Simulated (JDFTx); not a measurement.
## PbTe: band-structure run

System: PbTe (Fm-3m, 2 atoms in the cell).
Method: Kohn-Sham DFT of a periodic cell, r2SCAN, SG15-PBE-1.2, no spin polarisation (JDFTx 1.7.0 (patched build)).

The structure derives from an entry of the Crystallography Open Database.

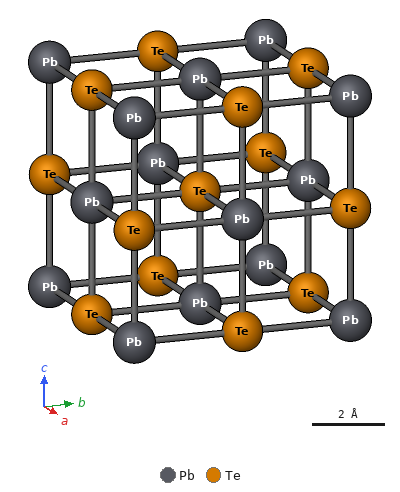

Fig. 1: The input geometry (ball-and-stick view of the cell 4 times as large as that of the calculation, set on its symmetry axes, seen slightly off an axis).

## The input
```
lattice \
    0.0000000000     3.2310000000     3.2310000000 \
    3.2310000000     0.0000000000     3.2310000000 \
    3.2310000000     3.2310000000     0.0000000000
latt-scale 1.889726124626 1.889726124626 1.889726124626
coords-type Lattice
ion Pb     0.0000000000     0.0000000000     0.0000000000 1
ion Te     0.5000000000     0.5000000000     0.5000000000 1

ion-species pseudo/Pb.upf
ion-species pseudo/Te.upf
elec-cutoff 40 320
elec-ex-corr mgga-x-r2scan mgga-c-r2scan
elec-smearing Fermi 0.0018374661
elec-n-bands 22
electronic-minimize nIterations 30 energyDiffThreshold 1e-06
davidson-band-ratio 1.3
forces-output-coords Cartesian
include path.kpoints
symmetries none
fix-electron-density run.$VAR

dump-name bands.$VAR
dump End Ecomponents EigStats BandEigs Kpoints Forces
```

## File path.kpoints
```
kpoint +0.0000000000 +0.0000000000 +0.0000000000 0.020000000000
kpoint +0.0714285714 +0.0000000000 +0.0714285714 0.020000000000
kpoint +0.1428571429 +0.0000000000 +0.1428571429 0.020000000000
kpoint +0.2142857143 +0.0000000000 +0.2142857143 0.020000000000
kpoint +0.2857142857 +0.0000000000 +0.2857142857 0.020000000000
kpoint +0.3571428571 +0.0000000000 +0.3571428571 0.020000000000
kpoint +0.4285714286 +0.0000000000 +0.4285714286 0.020000000000
kpoint +0.5000000000 +0.0000000000 +0.5000000000 0.020000000000
kpoint +0.5000000000 +0.0833333333 +0.5833333333 0.020000000000
kpoint +0.5000000000 +0.1666666667 +0.6666666667 0.020000000000
kpoint +0.5000000000 +0.2500000000 +0.7500000000 0.020000000000
kpoint +0.4375000000 +0.3125000000 +0.7500000000 0.020000000000
kpoint +0.3750000000 +0.3750000000 +0.7500000000 0.020000000000
kpoint +0.3281250000 +0.3281250000 +0.6562500000 0.020000000000
kpoint +0.2812500000 +0.2812500000 +0.5625000000 0.020000000000
kpoint +0.2343750000 +0.2343750000 +0.4687500000 0.020000000000
kpoint +0.1875000000 +0.1875000000 +0.3750000000 0.020000000000
kpoint +0.1406250000 +0.1406250000 +0.2812500000 0.020000000000
kpoint +0.0937500000 +0.0937500000 +0.1875000000 0.020000000000
kpoint +0.0468750000 +0.0468750000 +0.0937500000 0.020000000000
kpoint +0.0000000000 +0.0000000000 +0.0000000000 0.020000000000
kpoint +0.0833333333 +0.0833333333 +0.0833333333 0.020000000000
kpoint +0.1666666667 +0.1666666667 +0.1666666667 0.020000000000
kpoint +0.2500000000 +0.2500000000 +0.2500000000 0.020000000000
kpoint +0.3333333333 +0.3333333333 +0.3333333333 0.020000000000
kpoint +0.4166666667 +0.4166666667 +0.4166666667 0.020000000000
kpoint +0.5000000000 +0.5000000000 +0.5000000000 0.020000000000
kpoint +0.5250000000 +0.4500000000 +0.5250000000 0.020000000000
kpoint +0.5500000000 +0.4000000000 +0.5500000000 0.020000000000
kpoint +0.5750000000 +0.3500000000 +0.5750000000 0.020000000000
kpoint +0.6000000000 +0.3000000000 +0.6000000000 0.020000000000
kpoint +0.6250000000 +0.2500000000 +0.6250000000 0.020000000000
kpoint +0.5625000000 +0.2500000000 +0.6875000000 0.020000000000
kpoint +0.5000000000 +0.2500000000 +0.7500000000 0.020000000000
kpoint +0.5000000000 +0.2916666667 +0.7083333333 0.020000000000
kpoint +0.5000000000 +0.3333333333 +0.6666666667 0.020000000000
kpoint +0.5000000000 +0.3750000000 +0.6250000000 0.020000000000
kpoint +0.5000000000 +0.4166666667 +0.5833333333 0.020000000000
kpoint +0.5000000000 +0.4583333333 +0.5416666667 0.020000000000
kpoint +0.5000000000 +0.5000000000 +0.5000000000 0.020000000000
kpoint +0.4791666667 +0.4791666667 +0.5416666667 0.020000000000
kpoint +0.4583333333 +0.4583333333 +0.5833333333 0.020000000000
kpoint +0.4375000000 +0.4375000000 +0.6250000000 0.020000000000
kpoint +0.4166666667 +0.4166666667 +0.6666666667 0.020000000000
kpoint +0.3958333333 +0.3958333333 +0.7083333333 0.020000000000
kpoint +0.3750000000 +0.3750000000 +0.7500000000 0.020000000000
kpoint +0.6250000000 +0.2500000000 +0.6250000000 0.020000000000
kpoint +0.5833333333 +0.1666666667 +0.5833333333 0.020000000000
kpoint +0.5416666667 +0.0833333333 +0.5416666667 0.020000000000
kpoint +0.5000000000 +0.0000000000 +0.5000000000 0.020000000000
```

Launched with:
```bash
jdftx -c 1 -i bands.in -o bands.out
```

## What the program printed
```
*************** JDFTx 1.7.0 (patched build) ***************

Input parsed successfully to the following command list (including defaults):
[... the input with its defaults ...]

---------- Initializing the Grid ----------
R =
[            0      6.10571      6.10571  ]
[      6.10571            0      6.10571  ]
[      6.10571      6.10571            0  ]
unit cell volume = 455.237
G =
[  -0.514534   0.514534   0.514534  ]
[   0.514534  -0.514534   0.514534  ]
[   0.514534   0.514534  -0.514534  ]
Minimum fftbox size, Smin = [  72  72  72  ]
Chosen fftbox size, S = [  72  72  72  ]

---------- Initializing tighter grid for wavefunction operations ----------
R =
[            0      6.10571      6.10571  ]
[      6.10571            0      6.10571  ]
[      6.10571      6.10571            0  ]
unit cell volume = 455.237
G =
[  -0.514534   0.514534   0.514534  ]
[   0.514534  -0.514534   0.514534  ]
[   0.514534   0.514534  -0.514534  ]
Minimum fftbox size, Smin = [  52  52  52  ]
Chosen fftbox size, S = [  54  54  54  ]

---------- Exchange Correlation functional ----------
Initialized LibXC exchange functional 'Re-regularized SCAN exchange by Furness et al'
Initialized LibXC correlation functional 'Re-regularized SCAN correlation by Furness et al'

---------- Setting up pseudopotentials ----------
Width of ionic core gaussian charges (only for fluid interactions / plotting) set to 0

Reading pseudopotential file 'pseudo/Pb.upf':
  'Pb' pseudopotential, 'PBE' functional
  Generated using ONCVPSP code by D. R. Hamann
  14 valence electrons, 0 orbitals, 8 projectors, 602 radial grid points, with lMax = 3
  Core radius for overlap checks: 3.09 bohrs.

Reading pseudopotential file 'pseudo/Te.upf':
  'Te' pseudopotential, 'PBE' functional
  Generated using ONCVPSP code by D. R. Hamann
  16 valence electrons, 0 orbitals, 6 projectors, 602 radial grid points, with lMax = 2
  Core radius for overlap checks: 2.40 bohrs.

Initialized 2 species with 2 total atoms.

Folded 50 k-points by 1x1x1 to 50 k-points.

---------- Setting up k-points, bands, fillings ----------
No reducable k-points.
Computing the number of bands and number of electrons
Calculating initial fillings.
nElectrons:  30.000000   nBands: 22   nStates: 50

----- Setting up reduced wavefunction bases (one per k-point) -----
average nbasis = 5505.480 , ideal nbasis = 5500.744

---------- Setting up ewald sum ----------
Optimum gaussian width for ewald sums = 2.773106 bohr.
Real space sum over 1331 unit cells with max indices [  5  5  5  ]
Reciprocal space sum over 2197 terms with max indices [  6  6  6  ]

---------- Allocating electronic variables ----------
Reading n from file 'run.n' ... done
Reading tau from file 'run.tau' ... done
Initializing wave functions:  (No orbitals for LCAO)  bandwidth-limited random numbers

----------- Band structure minimization -------------
Minimization will be done independently for each quantum number.

---- Minimization of quantum number:     0  [ +0.0000000 +0.0000000 +0.0000000 ]  0.040000000 ----
BandDavidson: Iter:   0  Eband: +0.610313342651622
BandDavidson: Iter:   1  Eband: +0.361258877007529  dEband: -2.490545e-01
BandDavidson: Iter:   2  Eband: +0.117961441136563  dEband: -2.432974e-01
BandDavidson: Iter:   3  Eband: -0.002118805615559  dEband: -1.200802e-01
[... 740 lines of inner loops ...]
BandDavidson: Iter:  11  Eband: -0.037226622932161  dEband: -1.534398e-06
BandDavidson: Iter:  12  Eband: -0.037227133701079  dEband: -5.107689e-07
BandDavidson: Converged (dEband<1.000000e-06)
	FillingsUpdate:  mu: +0.362834155  nElectrons: 30.000000

Dumping 'bands.eigStats' ...
	eMin: -0.962628 at state 7 ( [ +0.500000 +0.000000 +0.500000 ] spin 0 )
	HOMO: +0.342155 at state 39 ( [ +0.500000 +0.500000 +0.500000 ] spin 0 )
	mu  : +0.362834
	LUMO: +0.383360 at state 39 ( [ +0.500000 +0.500000 +0.500000 ] spin 0 )
	eMax: +0.807622 at state 9 ( [ +0.500000 +0.166667 -0.333333 ] spin 0 )
	HOMO-LUMO gap: +0.041205
	Optical gap  : +0.041205 at state 39 ( [ +0.500000 +0.500000 +0.500000 ] spin 0 )
Done!
```

## Key numbers

| quantity | value |
| --- | --- |
| outcome | converged |
| space group (tolerance 0.01 Å) | Fm-3m (225) |
| electrons treated | 30 |
| gap on the band path | 1.12 eV |
| hardware | 1 thread of Intel Xeon (Granite Rapids), 128 GiB of memory available, shared host |
| wall time | 2.7 min |
| peak memory | 0.2 GiB |

## Notes

Points of doubt noted for this run: coarse mesh; metagga forces on grid. Spin–orbit coupling is left out, which matters for Pb. The k-point mesh is coarse for a cell of this size, so the results may not be converged.
